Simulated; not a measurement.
**C2H5FO2Si: molecular dynamics (part 1 of 2)**

C2H5FO2Si, computed with RKS revPBE-d3bjatm/def2-SVP.

The geometry comes from this level: PBE0-D4/def2-TZVP. Figures and captions count atoms from 1; the log counts them from 0 in places.

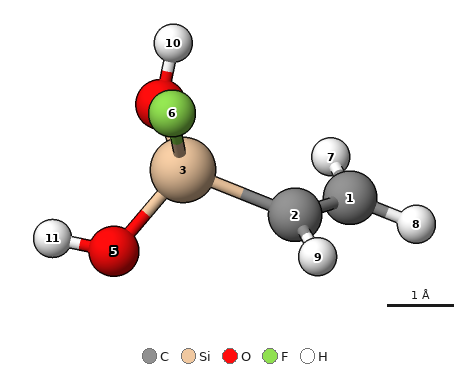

The input geometry (ball-and-stick view, seen at a tilt; atoms are numbered from 1 in the order of the input). Bond lengths as drawn: C–C 1.33 Å, C–H 1.09 Å, C–Si 1.84 Å, F–Si 1.60 Å, H–O 0.96 Å and O–Si 1.62 to 1.63 Å.

Key numbers

```json
{"quantity": "outcome", "value": "finished"}
{"quantity": "mean temperature over the second half", "value": "635 K"}
{"quantity": "trajectory", "value": "20 steps, 20 fs"}
{"quantity": "ensemble", "value": "nvt_nose_hoover"}
{"quantity": "temperature in the input", "value": "1000 K"}
{"quantity": "time step", "value": "1 fs"}
{"quantity": "potential energy (last step)", "value": "−16833.5376 eV"}
{"quantity": "mean-field energy (last step)", "value": "−16832.9992 eV"}
{"quantity": "dispersion energy (last step)", "value": "−0.5384 eV"}
{"quantity": "SCF solution under orbital rotations (last step)", "value": "stable"}
{"quantity": "largest force (length of the vector) (last step)", "value": "5.271 eV/Å"}
{"quantity": "dipole moment (last step)", "value": "2.35 D"}
{"quantity": "hardware", "value": "4 threads of Arm Neoverse V1, 23 GiB of memory available, shared host"}
{"quantity": "wall time", "value": "25 s (CPU time 91 s)"}
{"quantity": "peak memory", "value": "0.5 GiB"}
```

Notes

So short a trajectory is not equilibrated. The temperature stays far from the 1000 K of the thermostat over the second half: the run isn't equilibrated.

Input file
```yaml
crystal:
  periodic: [false, false, false]
  atoms:
    - {symbol: C, position_ang: [0.388694, -0.501602, 1.809564]}
    - {symbol: C, position_ang: [-0.460303, 0.162107, 1.029894]}
    - {symbol: Si, position_ang: [-0.203404, 0.330679, -0.781081]}
    - {symbol: O, position_ang: [1.189447, -0.346308, -1.300837]}
    - {symbol: O, position_ang: [-1.456443, -0.361365, -1.546508]}
    - {symbol: F, position_ang: [-0.133079, 1.885942, -1.148861]}
    - {symbol: H, position_ang: [1.273336, -0.983941, 1.404034]}
    - {symbol: H, position_ang: [0.235796, -0.598183, 2.880642]}
    - {symbol: H, position_ang: [-1.335576, 0.620767, 1.485913]}
    - {symbol: H, position_ang: [1.972121, 0.205856, -1.314824]}
    - {symbol: H, position_ang: [-1.405189, -0.470952, -2.497236]}
basis:
  gaussian: {orbitals: def2-SVP}
hamiltonian: {xc: {name: revPBE}, dispersion: d3bjatm}
md: {timestep: 1 fs, n_steps: 20, ensemble: nvt_nose_hoover, temperature: 1000, initial_velocities: maxwell_boltzmann, seed: 524}
```

Launch command:
```bash
dft run in.yaml --threads 4 --pin off --events-out ev --progress --plain --max-ram 10444MiB
```

What the program printed
```
Functional definition: revPBE
  name "revPBE"
  cite "Zhang & Yang, Phys. Rev. Lett. 80, 890 (1998) doi:10.1103/PhysRevLett.80.890"
  cite "Perdew, Burke & Ernzerhof, Phys. Rev. Lett. 77, 3865 (1996) doi:10.1103/PhysRevLett.77.3865"
  parameter kappa = 1.245
  parameter beta = 0.06672455060314922
  exchange = pbe_x(kappa = kappa, mu = beta*pi^2/3)
  correlation = pbe_c(beta = beta)
1236 factors; their error is unknown
mean field evaluation 1: about -16818.9391 eV, gradient 8.7e1 eV
mean field evaluation 2: about -16793.1368 eV, gradient 1.4e2 eV
mean field evaluation 4: about -16833.5361 eV, gradient 7.2e0 eV
mean field evaluation 8: about -16833.6334 eV, gradient 7.8e-2 eV
mean field evaluation 16: about -16833.5643 eV, gradient 6.3e-5 eV
mean field -16833.56426732 eV, -618.6220766244 hartree, gradient 6.3e-5 eV, S^2 0.000000; 0 other end points of the search recorded, 0 dependent functions left out
the calculation of the forces begins
reference -16833.56430753 eV, -618.6220781019 hartree; 28, 28 occupied and 85, 85 virtual orbitals, 1236 factors
md step     0: t =     0.00 fs  T =  1000.0 K  F+E_penalty+E_count = -16834.13213412 eV  E_kin = 1.163340 eV  conserved = -16832.96879413 eV  (28 SCF iters)
these checks for a lower state are left out or cut short: starts, cluster_reference, orbital_swaps, neighbouring_geometries, increment
1236 factors; their error is unknown
mean field -16833.28426288 eV, -618.6117866510 hartree, gradient 1.2e-5 eV, S^2 0.000000; 0 other end points of the search recorded, 0 dependent functions left out
[... from here on the field's lines of each further geometry are left out, up to the last ...]
md step     1: t =     1.00 fs  T =   787.8 K  F+E_penalty+E_count = -16833.85176117 eV  E_kin = 0.916451 eV  conserved = -16832.93531552 eV  (31 SCF iters, 3 dispersion substeps)
md step     2: t =     2.00 fs  T =   639.1 K  F+E_penalty+E_count = -16833.65298765 eV  E_kin = 0.743502 eV  conserved = -16832.90952772 eV  (31 SCF iters, 3 dispersion substeps)
md step     3: t =     3.00 fs  T =   764.6 K  F+E_penalty+E_count = -16833.84313993 eV  E_kin = 0.889435 eV  conserved = -16832.95383864 eV  (31 SCF iters, 3 dispersion substeps)
md step     4: t =     4.00 fs  T =   784.6 K  F+E_penalty+E_count = -16833.85954640 eV  E_kin = 0.912708 eV  conserved = -16832.94711774 eV  (31 SCF iters, 3 dispersion substeps)
md step     5: t =     5.00 fs  T =   648.2 K  F+E_penalty+E_count = -16833.68934292 eV  E_kin = 0.754067 eV  conserved = -16832.93572816 eV  (31 SCF iters, 3 dispersion substeps)
md step     6: t =     6.00 fs  T =   501.8 K  F+E_penalty+E_count = -16833.50750877 eV  E_kin = 0.583764 eV  conserved = -16832.92438127 eV  (32 SCF iters, 3 dispersion substeps)
md step     7: t =     7.00 fs  T =   507.0 K  F+E_penalty+E_count = -16833.50532829 eV  E_kin = 0.589756 eV  conserved = -16832.91642899 eV  (32 SCF iters, 3 dispersion substeps)
md step     8: t =     8.00 fs  T =   699.7 K  F+E_penalty+E_count = -16833.75861476 eV  E_kin = 0.814034 eV  conserved = -16832.94576983 eV  (31 SCF iters, 3 dispersion substeps)
md step     9: t =     9.00 fs  T =   771.4 K  F+E_penalty+E_count = -16833.86361148 eV  E_kin = 0.897444 eV  conserved = -16832.96781294 eV  (31 SCF iters, 3 dispersion substeps)
md step    10: t =    10.00 fs  T =   585.1 K  F+E_penalty+E_count = -16833.59659910 eV  E_kin = 0.680662 eV  conserved = -16832.91804242 eV  (31 SCF iters, 3 dispersion substeps)
md step    11: t =    11.00 fs  T =   588.5 K  F+E_penalty+E_count = -16833.60908009 eV  E_kin = 0.684670 eV  conserved = -16832.92696879 eV  (33 SCF iters, 3 dispersion substeps)
md step    12: t =    12.00 fs  T =   759.0 K  F+E_penalty+E_count = -16833.83520844 eV  E_kin = 0.882993 eV  conserved = -16832.95535864 eV  (31 SCF iters, 3 dispersion substeps)
md step    13: t =    13.00 fs  T =   766.8 K  F+E_penalty+E_count = -16833.82999462 eV  E_kin = 0.892010 eV  conserved = -16832.94183426 eV  (31 SCF iters, 3 dispersion substeps)
md step    14: t =    14.00 fs  T =   666.9 K  F+E_penalty+E_count = -16833.70694678 eV  E_kin = 0.775857 eV  conserved = -16832.93564488 eV  (31 SCF iters, 3 dispersion substeps)
md step    15: t =    15.00 fs  T =   574.4 K  F+E_penalty+E_count = -16833.58744323 eV  E_kin = 0.668245 eV  conserved = -16832.92441343 eV  (32 SCF iters, 3 dispersion substeps)
md step    16: t =    16.00 fs  T =   615.8 K  F+E_penalty+E_count = -16833.63518989 eV  E_kin = 0.716391 eV  conserved = -16832.92470498 eV  (32 SCF iters, 3 dispersion substeps)
md step    17: t =    17.00 fs  T =   747.8 K  F+E_penalty+E_count = -16833.81685245 eV  E_kin = 0.869888 eV  conserved = -16832.95372323 eV  (31 SCF iters, 3 dispersion substeps)
md step    18: t =    18.00 fs  T =   682.8 K  F+E_penalty+E_count = -16833.74480258 eV  E_kin = 0.794347 eV  conserved = -16832.95815512 eV  (31 SCF iters, 3 dispersion substeps)
md step    19: t =    19.00 fs  T =   468.9 K  F+E_penalty+E_count = -16833.44393080 eV  E_kin = 0.545543 eV  conserved = -16832.90688927 eV  (31 SCF iters, 3 dispersion substeps)
the calculation of the forces begins
reference -16832.99922342 eV, -618.6013116442 hartree; 28, 28 occupied and 85, 85 virtual orbitals, 1236 factors
1236 factors; their error is unknown
mean field evaluation 192: about -16832.9991 eV, gradient 2.0e-1 eV
mean field -16832.99918212 eV, -618.6013101261 hartree, gradient 1.7e-5 eV, S^2 0.000000; 1 other end points of the search recorded, 0 dependent functions left out
the calculation of the forces begins
reference -16832.99922342 eV, -618.6013116442 hartree; 28, 28 occupied and 85, 85 virtual orbitals, 1236 factors
md step    20: t =    20.00 fs  T =   524.2 K  F+E_penalty+E_count = -16833.53756548 eV  E_kin = 0.609840 eV  conserved = -16832.93697987 eV  (32 SCF iters, 3 dispersion substeps)
```

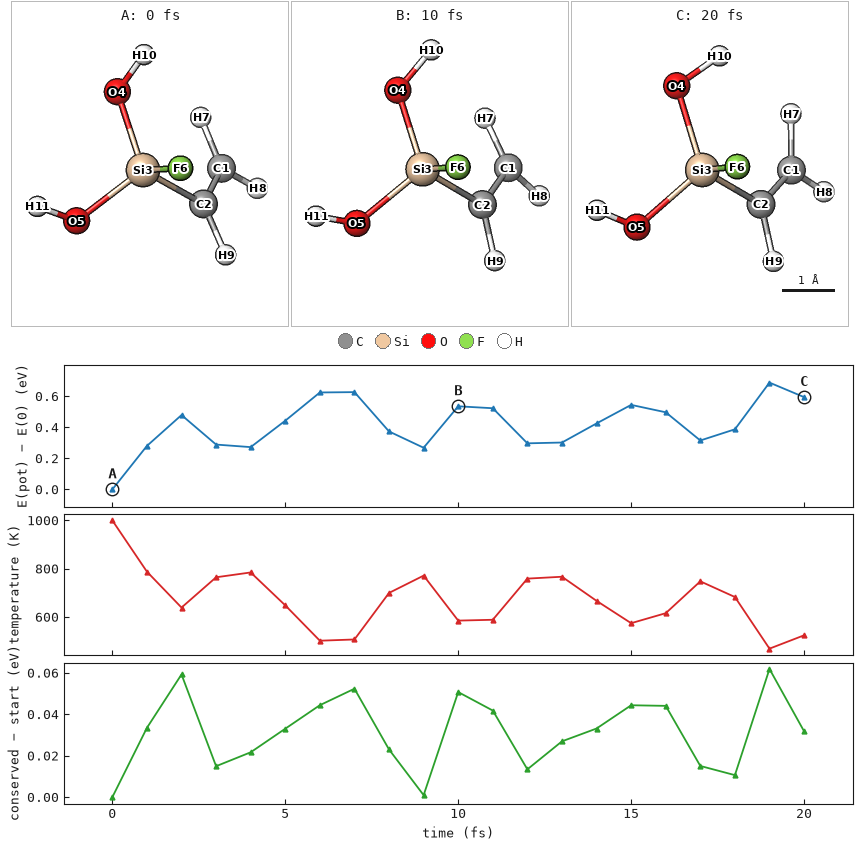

Frames of the molecular dynamics (ball-and-stick, seen at a tilt) above the curves, on which the letters mark them. The trajectory kept here has 21 frames over 20 fs. The temperature starts at 1000 K, ranges from 469 to 1000 K and averages 635 K over the second half. The potential energy ends 0.595 eV above its first value. The conserved quantity stays within 0.062 eV. After an unweighted best fit of the last frame on the first, the root-mean-square displacement is 0.27 Å, and H10 has moved furthest (0.47 Å).

```
Total energy: -16833.53760679 eV, -618.6210968681 hartree
Atom 0 at     0.419050    -0.480715     2.023817 Å, force     0.689367     0.114059    -0.437192 eV/Å
Atom 1 at    -0.456662    -0.013626     1.099951 Å, force    -0.662834     0.757503    -0.184516 eV/Å
Atom 2 at    -0.203570     0.298972    -0.783242 Å, force     0.448019     0.797157    -0.750415 eV/Å
Atom 3 at     1.288839    -0.304731    -1.398647 Å, force     0.929010     0.653312     2.225125 eV/Å
Atom 4 at    -1.588768    -0.254466    -1.595372 Å, force     0.445460     1.184001     5.117209 eV/Å
Atom 5 at    -0.131265     1.926272    -1.269404 Å, force    -0.139336    -1.108286     0.936821 eV/Å
Atom 6 at     1.494344    -0.702753     1.868386 Å, force    -0.133061    -0.071801    -0.744810 eV/Å
Atom 7 at     0.231360    -0.658726     3.083776 Å, force    -0.793841     0.170911     0.419300 eV/Å
Atom 8 at    -1.485482     0.304897     1.471766 Å, force     0.761355    -0.510187    -0.313897 eV/Å
Atom 9 at     2.067524    -0.041696    -0.743615 Å, force    -2.133551    -0.703435    -1.787900 eV/Å
Atom 10 at    -1.479194    -0.516402    -2.449353 Å, force     0.589412    -1.283234    -4.479725 eV/Å
Dipole moment:     0.235277    -0.265017     0.338098 e Å
```

Trajectory as extended XYZ (Å, eV, eV/Å), 21 frames, from step=0 to step=20
```
11
Properties=species:S:1:pos:R:3:forces:R:3 step=0 time_fs=0.0 energy=-16834.13213 temperature=1000.0
C     0.3887   -0.5016    1.8096    0.3962  -0.3087   0.3897
C    -0.4603    0.1621    1.0299   -0.4019   0.3204  -0.5259
Si   -0.2034    0.3307   -0.7811   -0.1254  -0.4448   0.8894
O     1.1894   -0.3463   -1.3008    0.6233  -0.9963  -0.4194
O    -1.4564   -0.3614   -1.5465   -1.1381  -0.5451   0.0703
F    -0.1331    1.8859   -1.1489    0.0766   1.7339  -0.3818
H     1.2733   -0.9839    1.4040    0.5122  -0.2716  -0.2349
H     0.2358   -0.5982    2.8806   -0.0677  -0.0686   0.6275
H    -1.3356    0.6208    1.4859   -0.4937   0.2613   0.2384
H     1.9721    0.2059   -1.3148    0.5551   0.3872   0.0160
H    -1.4052   -0.4710   -2.4972    0.0634  -0.0678  -0.6692
11
Properties=species:S:1:pos:R:3:forces:R:3 step=1 time_fs=1.0 energy=-16833.85176 temperature=787.8
C     0.3945   -0.4975    1.8230    0.1248  -0.3140   0.3195
C    -0.4602    0.1529    1.0374    0.3699  -0.0285  -1.1867
Si   -0.2012    0.3308   -0.7841   -0.4333  -0.5560   1.1683
O     1.1854   -0.3403   -1.3032    2.6554  -0.0440  -0.5258
O    -1.4593   -0.3533   -1.5531   -1.0737   0.2072   4.9661
F    -0.1330    1.8801   -1.1545    0.0536   1.9453  -0.3891
H     1.2605   -0.9946    1.3983    0.6338  -0.2415  -0.0659
H     0.2006   -0.5897    2.8904    0.1141  -0.1457   0.5358
H    -1.3333    0.5701    1.4762   -1.2852   0.7178   0.6501
H     2.0246    0.2106   -1.2915   -1.3102  -0.7688   0.0298
H    -1.4364   -0.4778   -2.4323    0.1508  -0.7718  -5.5021
11
Properties=species:S:1:pos:R:3:forces:R:3 step=2 time_fs=2.0 energy=-16833.65299 temperature=639.1
C     0.4005   -0.4936    1.8366   -0.0330  -0.4106   0.3349
C    -0.4598    0.1437    1.0440    0.6912  -0.1352  -1.5053
Si   -0.1990    0.3307   -0.7867   -0.6725  -0.6317   1.3393
O     1.1829   -0.3343   -1.3058    3.8370   0.3155  -0.5345
O    -1.4627   -0.3452   -1.5567   -0.8616   0.5390   6.1352
F    -0.1330    1.8752   -1.1604    0.0413   2.1149  -0.3818
H     1.2537   -1.0075    1.3918    0.5643  -0.1057   0.1792
H     0.1664   -0.5827    2.9053    0.3291  -0.2031   0.2512
H    -1.3434    0.5264    1.4727   -1.5837   0.8897   0.7912
H     2.0645    0.2080   -1.2678   -2.3424  -1.2902  -0.0339
H    -1.4662   -0.4921   -2.4201    0.0304  -1.0825  -6.5756
11
Properties=species:S:1:pos:R:3:forces:R:3 step=3 time_fs=3.0 energy=-16833.84314 temperature=764.6
C     0.4064   -0.4901    1.8505   -0.1240  -0.5596   0.3488
C    -0.4589    0.1343    1.0493    0.3174   0.0408  -1.3865
Si   -0.1972    0.3304   -0.7888   -0.7927  -0.6744   1.4043
O     1.1827   -0.3281   -1.3087    4.1553   0.2338  -0.4989
O    -1.4667   -0.3367   -1.5566   -0.9317  -0.2395   1.7629
F    -0.1329    1.8714   -1.1665    0.0439   2.2368  -0.3584
H     1.2523   -1.0214    1.3871    0.3778   0.0973   0.4548
H     0.1354   -0.5776    2.9226    0.5503  -0.2425  -0.0942
H    -1.3686    0.4911    1.4767   -1.1425   0.7374   0.5694
H     2.0820    0.1930   -1.2445   -2.5525  -1.3053  -0.1053
H    -1.4957   -0.5168   -2.4707    0.0988  -0.3248  -2.0970
11
Properties=species:S:1:pos:R:3:forces:R:3 step=4 time_fs=4.0 energy=-16833.85955 temperature=784.6
C     0.4122   -0.4870    1.8647   -0.2185  -0.6899   0.2836
C    -0.4577    0.1250    1.0535   -0.4623   0.3176  -0.9886
Si   -0.1956    0.3299   -0.7904   -0.8247  -0.7090   1.3812
O     1.1851   -0.3218   -1.3120    3.5810  -0.2016  -0.4754
O    -1.4713   -0.3284   -1.5554   -1.2234  -1.1220  -2.0323
F    -0.1328    1.8687   -1.1727    0.0538   2.2956  -0.3209
H     1.2545   -1.0344    1.3868    0.1757   0.3045   0.6978
H     0.1097   -0.5748    2.9389    0.7376  -0.2661  -0.3728
H    -1.4048    0.4630    1.4862   -0.2419   0.4385   0.1436
H     2.0751    0.1656   -1.2222   -1.9418  -0.8959  -0.1214
H    -1.5242   -0.5445   -2.5415    0.3645   0.5283   1.8052
```
